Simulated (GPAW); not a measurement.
Two runs on Cs3Bi (Fm-3m).

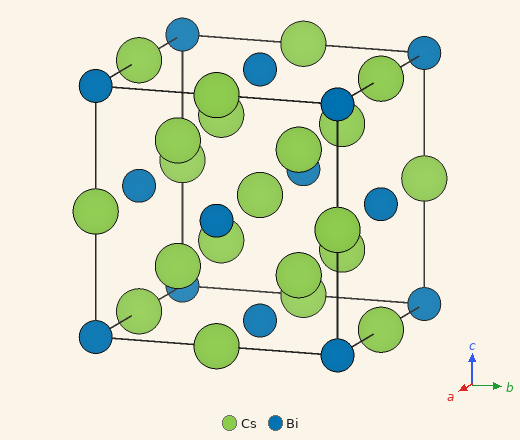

The structure (caesium green, bismuth blue). Some periodic images of atoms are drawn too.

```xyz
4
Lattice="0.0000 4.6966 4.6966 4.6966 0.0000 4.6966 4.6966 4.6966 0.0000" Properties=species:S:1:pos:R:3 pbc="T T T"
Cs    2.3483    2.3483    2.3483
Cs    7.0449    7.0449    7.0449
Cs    4.6966    4.6966    4.6966
Bi    0.0000    0.0000    0.0000
```

The cell and positions are those that the Materials Project relaxed with its own functionals (PBE, PBE+U or r2SCAN), kept fixed. Spin-orbit coupling is left out unless a run names it.

The first (GPAW, G0W0 on LDA, PAW, 2×2×2 mesh, 218 bands, screening to 60 eV, Godby-Needs plasmon pole) moved the gap on the mesh from 0.12 eV to 0.80 eV.

Q: What gap does the second give (GPAW, G0W0 on LDA, extrapolated in the cutoff, PAW, 2×2×2 mesh, screening to 100 eV, Godby-Needs plasmon pole)?

0.96 eV, that is +0.16 eV from the first. 

These stock PAW sets were not made for GW.

In the G0W0, extrapolated in the cutoff run levels were corrected at 2 k points alone, so a gap called «on the mesh» is the least over those, and an edge elsewhere would be missed.

Wall times in the study that this comes from, which may hold more runs than are used here (GPAW, LDA, Cs3Bi, 4 atoms, cutoff 450 eV), on shared hosts:

| run | k-mesh | bands | screening cutoff | frequencies | hardware | wall time |
| --- | --- | --- | --- | --- | --- | --- |
| SCF | 4×4×4 | – | – | – | 4 MPI ranks of Arm Neoverse V2 | 11 s |
| states at fixed density | 2×2×2 | 480 | – | – | 3 MPI ranks of Arm Neoverse V2 | 74 s |
| G0W0 | 2×2×2 | 218 | 60 eV | plasmon pole | 4 MPI ranks of Arm Neoverse V2 | 24 s |
| G0W0 | 2×2×2 | – | 100 eV | plasmon pole | 4 MPI ranks of Arm Neoverse V2 | 2.7 min |

Each time is that of one step. Some steps read the files of earlier runs, which need not all be listed here.

[Paths, hosts, dates, memory and timing lines, banners, echoed tables and standing remarks are left out of the program output.]

[Logs are printed without paths, hosts, clocks, repeated set-up lines and the standing remarks that a program may print on its own settings, such as how far it seeks lower states.]

[Runs of the session that timed out or met a known fault of the program may be left out.]

[Hosts, paths, dates, database ids (printed as entryN), source tags and the programs' standing remarks are cut or masked in the printed files.]
